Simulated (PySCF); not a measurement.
# PBE/def2-TZVPP run of KF (SMILES [F][K])

What is the vertical ionisation energy of KF at PBE/def2-TZVPP? Input form: a Python script.

The calculation is run with PySCF 2.14.0.

4 further runs of the same task are left out: 4 set aside as unsound or not needed.

## (1) The structure to begin with

KF: 2 atoms, total charge 0, spin state singlet. As SMILES, `[F][K]`. Geometry: relaxed at PBE0-D4/def2-TZVP.

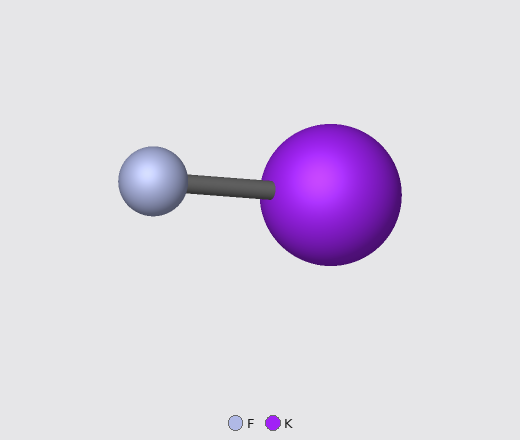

Viewed from a chosen angle; fluorine light blue, potassium purple.

## (2) A single-point energy at PBE/def2-TZVPP

File geometry.xyz:

```xyz
2
FK
F      0.946100    -0.362400     0.470400
K     -0.916600     0.302200    -0.466300
```

File run.py:

```python
from pyscf import gto, dft

mol = gto.M(
    atom='geometry.xyz',
    verbose=4,
    spin=0,
    charge=0,
    basis='def2-tzvpp',
    max_memory=1860,
)

myscf = dft.RKS(mol)
myscf.xc = 'pbe'
myscf.conv_tol = 1e-10
myscf.grids.level = 5
myscf.kernel()
if not myscf.converged:
    myscf = myscf.newton().run(myscf.mo_coeff, myscf.mo_occ)

e_final = myscf.e_tot
print('E(%s) = %.9f' % ('PBE', e_final))
```

Run with:

```console
$ OMP_NUM_THREADS=1 python run.py
```

Output:

```text
PySCF version 2.14.0

[INPUT] num. atoms = 2
[INPUT] num. electrons = 28
[INPUT] charge = 0
[INPUT] spin (= nelec alpha-beta = 2S) = 0
[INPUT] symmetry False subgroup None
[INPUT] Mole.unit = angstrom
[INPUT] Symbol           X                Y                Z      unit          X                Y                Z       unit  Magmom
[INPUT]  1 F      0.946100000000  -0.362400000000   0.470400000000 AA    1.787869886451  -0.684836747542   0.888927168995 Bohr   0.0
[INPUT]  2 K     -0.916600000000   0.302200000000  -0.466300000000 AA   -1.732122965776   0.571075234844  -0.881179291885 Bohr   0.0

nuclear repulsion = 41.3510079463002
number of shells = 24
number of NR pGTOs = 111
number of NR cGTOs = 64
basis = def2-tzvpp
ecp = {}

******** <class 'pyscf.dft.rks.RKS'> ********
method = RKS
initial guess = minao
damping factor = 0
level_shift factor = 0
DIIS = <class 'pyscf.scf.diis.CDIIS'>
diis_start_cycle = 1
diis_space = 8
diis_damp = 0
SCF conv_tol = 1e-10
SCF conv_tol_grad = None
SCF max_cycles = 50
direct_scf = True
direct_scf_tol = 1e-13
XC library pyscf.dft.libxc version 7.0.0
    S. Lehtola, C. Steigemann, M. J.T. Oliveira, and M. A.L. Marques.,  SoftwareX 7, 1–5 (2018)
XC functionals = pbe
    J. P. Perdew, K. Burke, and M. Ernzerhof.,  Phys. Rev. Lett. 77, 3865 (1996)
    J. P. Perdew, K. Burke, and M. Ernzerhof.,  Phys. Rev. Lett. 78, 1396 (1997)
    J. P. Perdew, K. Burke, and M. Ernzerhof.,  Phys. Rev. Lett. 77, 3865 (1996)
    J. P. Perdew, K. Burke, and M. Ernzerhof.,  Phys. Rev. Lett. 78, 1396 (1997)
radial grids:
    Treutler-Ahlrichs [JCP 102, 346 (1995); DOI:10.1063/1.469408] (M4) radial grids

becke partition: Becke, JCP 88, 2547 (1988); DOI:10.1063/1.454033
pruning grids: <function nwchem_prune>
grids dens level: 5
symmetrized grids: False
atomic radii adjust function: <function treutler_atomic_radii_adjust>
small_rho_cutoff = 0
Set gradient conv threshold to 1e-05
Initial guess from minao.
tot grids = 87032
init E= -699.365819956501
  HOMO = -0.453272436766191  LUMO = -0.0810944771775297  gap/eV = 10.12748
cycle= 1 E= -699.393588872788  delta_E= -0.0278  |g|= 0.905  |ddm|= 0.951
  HOMO = 0.0115266316360897  LUMO = 0.0309671992100499  gap/eV = 0.52900
cycle= 2 E= -687.676602849791  delta_E= 11.7  |g|= 3.25  |ddm|= 4.09
  HOMO = -0.425523683944773  LUMO = -0.0504409323678772  gap/eV = 10.20652
cycle= 3 E= -699.438305885728  delta_E= -11.8  |g|= 0.719  |ddm|= 4.08
  HOMO = -0.280225180448353  LUMO = -0.050431983698715  gap/eV = 6.25299
cycle= 4 E= -699.490094465484  delta_E= -0.0518  |g|= 0.571  |ddm|= 0.278
  HOMO = -0.157404795799044  LUMO = -0.0521631766227912  gap/eV = 2.86377
cycle= 5 E= -699.545143148933  delta_E= -0.055  |g|= 0.0596  |ddm|= 0.404
  HOMO = -0.169280520284207  LUMO = -0.0563114628606982  gap/eV = 3.07404
cycle= 6 E= -699.54581715924  delta_E= -0.000674  |g|= 0.021  |ddm|= 0.0588
  HOMO = -0.168188520682688  LUMO = -0.0573837429357127  gap/eV = 3.01515
cycle= 7 E= -699.545886649886  delta_E= -6.95e-05  |g|= 0.00508  |ddm|= 0.0113
  HOMO = -0.167549360701682  LUMO = -0.0574823741566348  gap/eV = 2.99508
cycle= 8 E= -699.545891124676  delta_E= -4.47e-06  |g|= 0.000871  |ddm|= 0.00359
  HOMO = -0.167478743671474  LUMO = -0.0575218752590061  gap/eV = 2.99208
cycle= 9 E= -699.545891259491  delta_E= -1.35e-07  |g|= 9.36e-05  |ddm|= 0.000745
  HOMO = -0.167477029049552  LUMO = -0.0575193931758662  gap/eV = 2.99210
cycle= 10 E= -699.545891260885  delta_E= -1.39e-09  |g|= 2.55e-05  |ddm|= 8.87e-05
  HOMO = -0.167473080528064  LUMO = -0.0575190467089257  gap/eV = 2.99200
cycle= 11 E= -699.545891261003  delta_E= -1.18e-10  |g|= 9.59e-07  |ddm|= 1.8e-05
  HOMO = -0.167472893511623  LUMO = -0.0575189723236633  gap/eV = 2.99200
cycle= 12 E= -699.545891261001  delta_E= 2.05e-12  |g|= 4.98e-08  |ddm|= 7.06e-07
  HOMO = -0.167472915166733  LUMO = -0.0575189703814161  gap/eV = 2.99200
Extra cycle  E= -699.545891261002  delta_E= -1.14e-12  |g|= 1.31e-07  |ddm|= 1.06e-07
converged SCF energy = -699.545891261002
E(PBE) = -699.545891261
```

It took 3.9 s on 1 thread of Arm Neoverse V2, shared host; peak memory 0.3 GiB.

## (3) The doublet cation

File run.py:

```python
from pyscf import gto, dft

system = gto.Mole()
system.atom = '''
F        0.946100      -0.362400       0.470400
K       -0.916600       0.302200      -0.466300
'''
system.max_memory = 1860
system.verbose = 3
system.basis = 'def2-tzvpp'
system.charge = 1
system.spin = 1
system.build()

calc0 = dft.UKS(system, xc='pbe')
calc0.conv_tol = 1e-10
calc0.grids.level = 5
calc0.kernel()
if not calc0.converged:
    calc0 = calc0.newton().run(calc0.mo_coeff, calc0.mo_occ)

e_tot = calc0.e_tot
print('E(%s) = %.9f' % ('PBE', e_tot))
```

Run with:

```console
$ OMP_NUM_THREADS=1 python run.py
```

Output:

```text
WARN: HOMO -0.453272436766195 >= LUMO -0.453272436766198

converged SCF energy = -699.182271532642  <S^2> = 0.75135675  2S+1 = 2.0013563
E(PBE) = -699.182271533
```

Run time: 7.5 s. Hardware: 1 thread of Arm Neoverse V2, shared host; peak memory 0.31 GiB.

## (4) Results

At PBE/def2-TZVPP:

```
                                          quantity          value
                          singlet KF: total energy  -699.54589 Eh
                         singlet KF: dipole moment         8.19 D
                           singlet KF: HOMO energy       -4.56 eV
                           singlet KF: LUMO energy       -1.57 eV
                         singlet KF: HOMO–LUMO gap        2.99 eV
                      doublet cation: total energy  -699.18227 Eh
doublet cation: HOMO energy (highest over α and β)      -16.49 eV
 doublet cation: LUMO energy (lowest over α and β)      -15.51 eV
                              doublet cation: ⟨S²⟩          0.751
vertical ionisation energy (to the doublet cation)       9.895 eV
```

The vertical ionisation energy comes to 9.89 eV (228 kcal/mol). The negative HOMO energy of the first species, 4.56 eV, lies 5.34 eV below that difference.
